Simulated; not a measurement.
# Single-point calculation of Ti2Al3

- system: Ti2Al3 (slab, 10 atoms in the cell)
- method: DFT PBE+D3(BJ), scalar-relativistic, plane waves, PAW, no spin polarisation

The structure derives from an entry of the Crystallography Open Database. It belongs to a series of runs on one base structure; here: the slab alone at its places under the adsorbate. Figures and captions count atoms from 1; the log counts them from 0 in places.

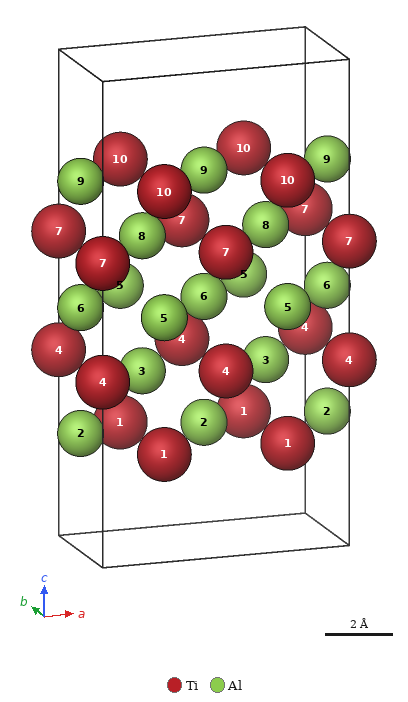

The structure as given in the input (spheres-only view of the 2 × 1 repeat of the cell, with the vacuum cut short, seen slightly off an axis; atoms are numbered from 1 in the order of the input).

## Input file
```yaml
crystal:
  lattice:
    - [3.9591, 0.0, 0.0]
    - [0.0, 4.0315, 0.0]
    - [0.0, 0.0, 31.0102688998]
  atoms:
    - { symbol: Ti, position: [0.5, 0.0, 0.3224738241] }
    - { symbol: Al, position: [0.0, 0.5, 0.3330041657] }
    - { symbol: Al, position: [0.5, 0.5, 0.3907260548] }
    - { symbol: Ti, position: [0.0, 0.0, 0.4012563964] }
    - { symbol: Al, position: [0.5001691101, 0.0002337222, 0.4607523059] }
    - { symbol: Al, position: [0.0001214392, 0.5001827416, 0.460228191] }
    - { symbol: Ti, position: [0.0002988302, 0.0003666072, 0.5212396104] }
    - { symbol: Al, position: [0.5004614645, 0.5003958575, 0.5272453067] }
    - { symbol: Al, position: [0.0007051854, 0.5005470103, 0.5879200182] }
    - { symbol: Ti, position: [0.5010370111, 0.000748115, 0.5883179216] }
basis:
  ecutwfc: 600.0
  fft_grid_basis: typed
kpoints:
  mp_grid: { grid: [7, 7, 1] }
hamiltonian:
  xc: pbe
  dispersion: d3bj
scf:
  occupations: { method: gaussian, width: 0.1 }
output:
  forces: true
  eigenvalues: true
  write_density: true
  volumetric_format: npy
efield:
  axis: 3
  dipole_correction: true
  ramp_width: 0.04
```

Machine: 2 threads of Arm Neoverse V2, 24 GiB of memory available, shared host.

Launch command:
```bash
dft run input.yaml --threads 2 --pin off --max-ram 4423MiB --backend cpu --events-out ev --progress --plain --runs-dir out
```

## What the program printed
```
Engine: dft, aarch64-unknown-linux-gnu
Pseudopotentials: kind: paw
Pseudopotential: Ti, paw, valence charge 12, recommended cutoff 420 eV (normal), Ti.paw
Pseudopotential: Al, paw, valence charge 3, recommended cutoff 420 eV (normal), Al.paw
Functional definition: PBE
  parameter kappa = 0.804
  parameter beta = 0.06672455060314922
  exchange = pbe_x(kappa = kappa, mu = beta*pi^2/3)
  correlation = pbe_c(beta = beta)
Crystal: 10 atoms, lattice volume = 494.958 Å³
Basis set: ecut = 600 eV, 16425 PW (Γ), exchange–correlation on 64×72×500 points (8 copies of the dense FFT grid, shifted against one another)
Bands: 43, of which v1, the nominal top of the filled ones, is band 33 counted from 1 (32 counted from 0)
Symmetry: 1 space group operations
Space group: P1 (ITA 1), of the structure as read, at distance tolerance 7.9e-5 Å
k-points: 25 of 49 (time reversal used)
Non-local potential: Ti, projectors of the file, l = 0: 3, l = 1: 2, l = 2: 3, l = 3: 1
Non-local potential: Al, projectors of the file, l = 0: 2, l = 1: 2, l = 2: 1
PAW form: soft (Blöchl's): semilocal exchange-correlation on the pseudo side does not see the compensation charge
PAW one-centre angular grid: Ti, 590 points (default); XC on 64 Gauss nodes
PAW one-centre angular grid: Al, 110 points (default); XC on 64 Gauss nodes
Initial density: superposition of atomic densities (neutral atoms: chi_scale 0, normalization atom), corrected by the library's trained network
Initial wavefunctions: pseudopotential atomic-orbital guess
Functional: x = pbe(κ = 0.804, μ = 0.2195149727645171), c = pbe(β = 0.06672455060314922)
SCF iter   1: F=—  HF=-13227.796515 eV  |F-HF|=—  |Δ(HF+E_count)|=         —  Δρ=3.70e-3  dr2=5.97e-1  ethr=1.77e-3  p=-0.022 e·Å  D=-8.11e-3 V/Å  ΔV_dip=0.25 eV  dr2_dipole=1.54e-1  V_vac-E_F(+/−)=3.95/3.70 eV  ⟨swp⟩=8.7  Hψ=5240  notcnv=0
efield: sawtooth ramp at fractional position 0.9354 (placed from the atoms, in the widest stretch of the axis that holds none; the zero of the levels goes with the place), width 0.0400; the density the first Hamiltonian is built on has a dipole p = -0.022 e·Å; the dipole correction subtracts the counter field D = -8.11e-3 V/Å, which shifts the + side's vacuum level by +0.25 eV against the − side's; the planar-averaged density in the ramp window peaks in size at 1.2e-6 e/Å³
preconditioner: auto → LDOS  [metal: Δε(μ)=0.022 eV  Ē_g=3.915 eV  σ=0.100 eV  W_gap=0.12  n_scr=62 (ndim 8)  ℏωp=9.7 eV  f_vac=0.593  D(μ)=8.03/eV (n_scr^D=44)  β→1.0]
SCF iter   2: F=—  HF=-13227.788519 eV  |F-HF|=—  |Δ(HF+E_count)|=   8.00e-3  Δρ=1.27e-3  dr2=1.65e-2  ethr=9.05e-4  p=-0.035 e·Å  D=-1.27e-2 V/Å  ΔV_dip=0.39 eV  dr2_dipole=2.64e-6  V_vac-E_F(+/−)=4.09/3.70 eV  ⟨swp⟩=1.2  Hψ=1293  notcnv=0  defer=10
SCF iter   3: F=—  HF=-13227.787702 eV  |F-HF|=—  |Δ(HF+E_count)|=   8.17e-4  Δρ=4.44e-4  dr2=2.40e-3  ethr=2.50e-5  p=-0.035 e·Å  D=-1.26e-2 V/Å  ΔV_dip=0.39 eV  dr2_dipole=3.00e-4  V_vac-E_F(+/−)=4.09/3.70 eV  ⟨swp⟩=2.3  Hψ=1502  notcnv=0  defer=10
SCF iter   4: F=—  HF=-13227.787581 eV  |F-HF|=—  |Δ(HF+E_count)|=   1.20e-4  Δρ=6.50e-5  dr2=3.21e-5  ethr=3.63e-6  p=-0.034 e·Å  D=-1.25e-2 V/Å  ΔV_dip=0.39 eV  dr2_dipole=1.07e-6  V_vac-E_F(+/−)=4.09/3.70 eV  ⟨swp⟩=2.0  Hψ=1249  notcnv=0  defer=10
SCF iter   5: F=—  HF=-13227.787545 eV  |F-HF|=—  |Δ(HF+E_count)|=   3.63e-5  Δρ=2.27e-5  dr2=4.94e-6  ethr=4.86e-8  p=-0.034 e·Å  D=-1.25e-2 V/Å  ΔV_dip=0.39 eV  dr2_dipole=2.99e-7  V_vac-E_F(+/−)=4.09/3.71 eV  ⟨swp⟩=3.4  Hψ=2053  notcnv=0  defer=8
SCF iter   6: F=—  HF=-13227.787547 eV  |F-HF|=—  |Δ(HF+E_count)|=   1.54e-6  Δρ=6.74e-6  dr2=3.43e-7  ethr=7.49e-9  p=-0.034 e·Å  D=-1.24e-2 V/Å  ΔV_dip=0.39 eV  dr2_dipole=1.79e-9  V_vac-E_F(+/−)=4.09/3.71 eV  ⟨swp⟩=2.1  Hψ=1542  notcnv=0  defer=5
SCF iter   7: F=-13227.787547 eV  HF=-13227.787547 eV  |F-HF|=3.10e-9  |Δ(HF+E_count)|=   2.34e-7  Δρ=2.66e-6  dr2=5.58e-8  ethr=1.52e-10  p=-0.034 e·Å  D=-1.24e-2 V/Å  ΔV_dip=0.38 eV  dr2_dipole=1.00e-9  V_vac-E_F(+/−)=4.09/3.71 eV  ⟨swp⟩=15.5  Hψ=5539  notcnv=0
SCF 1 converged in 7 iterations: F = -13227.787547 eV  dr2 = 5.58e-8
  greatest PAW one-centre occupation: 0.999 electrons in one spin orbital (limit 2), on the Ti atom at site 6 (counted from 0), in its partial waves of l = 0
```

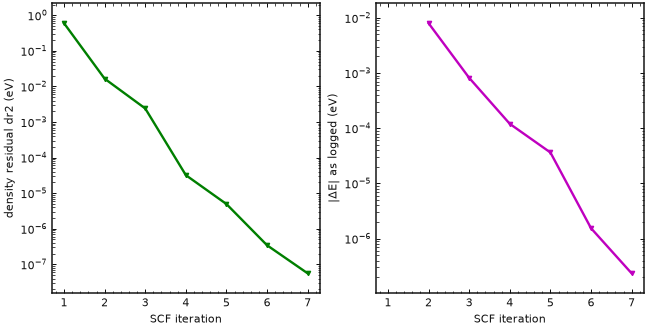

Convergence of the self-consistent field: density residual dr2 and size of the energy change against the SCF iteration. The residual falls at every step.

```
SCF converged after 7 iterations
Free energy (F): -13227.787547 eV
Harris-Foulkes:  -13227.787547 eV  (|F-HF|=3.10e-9)
Internal energy: -13227.749086 eV  (E = F + TS)
E sigma→0 (E₀):  -13227.768316 eV
Entropy (-TS):   -0.038461 eV (-3.846 meV/atom)
Fermi energy:    0.854446 eV
Dipole field:    D = -0.012375 V/Å  (p = -0.033850 e·Å, saw-weighted, corrected)
Work function:   Φ+ = 4.0909 eV   Φ− = 3.7071 eV
Levels:          The Fermi level and band energies are counted from a zero that moves with the ramp; work functions are not
--- Per-component energies (eV) ---
  E_band       = -1293.309306
  E_kinetic    = 1220.498635
  E_local      = -59641.512008  (includes V_loc(G=0)·N_el)
  E_nonlocal   = 100.143313
  E_hartree    = 29196.226784
  E_xc         = -624.520235
  E_vxc        = -656.312780  (∫ρ·V_xc dr)
  E_paw        = -6997.168122  (= ΣΔE_a)
  E_vpaw       = -708.684617  (= ΣTr[D̂ρ^β])
  E_aug_tail   = 0.000092  (compensation charges beyond the density's cutoff)
  E_efield     = 0.000209  (sawtooth field / dipole correction)
  E_vefield    = 0.085978  (∫n·V_field dr)
  E_ewald      = 23522.025422
  E_disp       = -3.443176  (pairwise vdW)
  E_smearing   = -0.038461  (= −TS)
  E_closure    = 0.000000  (closes the sum)
  Σ components = -13227.787547   (vs F -13227.787547, Δ=0.00e0)
--- Forces (eV/Å), atoms counted from 1 ---
  atom   1  Ti    -0.00013827    -0.00008596     1.25228408
  atom   2  Al     0.00012035     0.00001057    -0.28652456
  atom   3  Al     0.00051632     0.00092177     0.05740218
  atom   4  Ti     0.00269675     0.00319777    -1.04077421
  atom   5  Al    -0.00112624    -0.00084411    -0.02572350
  atom   6  Al     0.00109459     0.00011200    -0.00146624
  atom   7  Ti     0.00384892     0.00236104    -0.00722257
  atom   8  Al    -0.00001681     0.00130635     0.01870600
  atom   9  Al     0.00196717     0.00154864    -0.01094165
  atom  10  Ti    -0.00896283    -0.00852903     0.04421277
  max |Σ_I F_I| component: 4.77e-5 eV/Å
--- Band table (eV; the first three rows and the last of 25) ---
  k-point 0: bands = ["-56.4426", "-56.0802", "-55.8517", "-55.7289", "-32.8750", "-32.6246", "-32.5814", "-32.4846", "-32.3120", "-32.2835", "-32.2106", "-32.1368", "-32.1235", "-32.0763", "-31.9657", "-31.9298", "-8.7732", "-7.1940", "-5.9982", "-4.1914", "-2.4815", "-1.4181", "-1.0479", "-0.8221", "-0.8008", "-0.3179", "0.0678", "0.1446", "0.1709", "0.3015", "0.3077", "0.3230", "0.4947", "1.1180", "1.2670", "1.2857", "1.5745", "1.5986", "1.8515", "1.9026", "2.1819", "2.3147", "2.4090"]
  k-point 1: bands = ["-56.4425", "-56.0801", "-55.8516", "-55.7288", "-32.8748", "-32.6245", "-32.5837", "-32.4844", "-32.3118", "-32.2861", "-32.2134", "-32.1396", "-32.1233", "-32.0760", "-31.9655", "-31.9295", "-8.5871", "-7.0186", "-5.8543", "-4.0213", "-2.7214", "-2.2386", "-1.2976", "-0.8670", "-0.7632", "-0.5089", "-0.2416", "0.0703", "0.1537", "0.2283", "0.4355", "0.6905", "0.9012", "0.9447", "1.2539", "1.3613", "1.4318", "1.6468", "1.7063", "1.9056", "2.2036", "2.3966", "2.4942"]
  k-point 2: bands = ["-56.4423", "-56.0799", "-55.8513", "-55.7285", "-32.8744", "-32.6241", "-32.5890", "-32.4839", "-32.3114", "-32.2921", "-32.2198", "-32.1458", "-32.1229", "-32.0754", "-31.9651", "-31.9289", "-8.0436", "-6.5323", "-5.4780", "-4.2363", "-3.5492", "-2.3721", "-2.0041", "-1.4250", "-0.8375", "-0.7272", "-0.2870", "-0.2326", "-0.0753", "-0.0229", "0.8096", "0.8660", "1.1332", "1.2829", "1.3147", "1.4328", "1.4767", "1.5493", "1.6379", "1.8907", "2.2327", "2.4980", "2.5875"]
  k-point 24: bands = ["-56.4418", "-56.0781", "-55.8510", "-55.7295", "-32.8739", "-32.6397", "-32.5824", "-32.4917", "-32.3353", "-32.2812", "-32.2123", "-32.1419", "-32.1385", "-32.0735", "-31.9779", "-31.9144", "-6.9423", "-5.5605", "-5.3372", "-4.2857", "-4.1448", "-3.2065", "-2.3149", "-1.5505", "-1.3772", "-0.9862", "-0.5630", "-0.4503", "-0.1404", "-0.0931", "0.0554", "0.3900", "0.5178", "0.8805", "1.0974", "1.6646", "1.8527", "1.9421", "2.0113", "2.3037", "2.4667", "2.5438", "2.5964"]
```

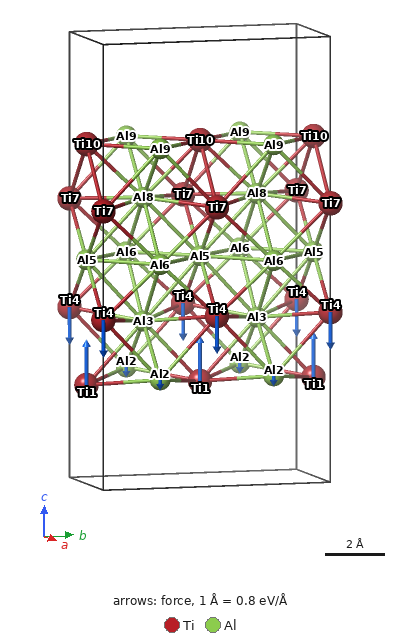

Forces on the atoms as blue arrows (ball-and-stick view of the 1 × 2 repeat of the cell, with the vacuum cut short, seen slightly off an axis; atoms are numbered from 1 in the order of the input); the smallest are left out. The largest act on Ti1 (1.25 eV/Å); Ti4 (1.04 eV/Å). The geometry is not a stationary point of this energy.

## Results in brief

| quantity | value |
| --- | --- |
| outcome | converged |
| electrons treated | 66 |
| free energy | −13227.7875 eV |
| work function, top face | 4.09 eV |
| work function, bottom face | 3.71 eV |
| Fermi energy | 0.854 eV |
| gap on the k-point mesh | none (metallic) |
| work function (upper face) | 4.09 eV |
| largest force (length of the vector) | 1.252 eV/Å |
| wall time | 32 s (CPU time 64 s) |
| peak memory | 1.2 GiB |
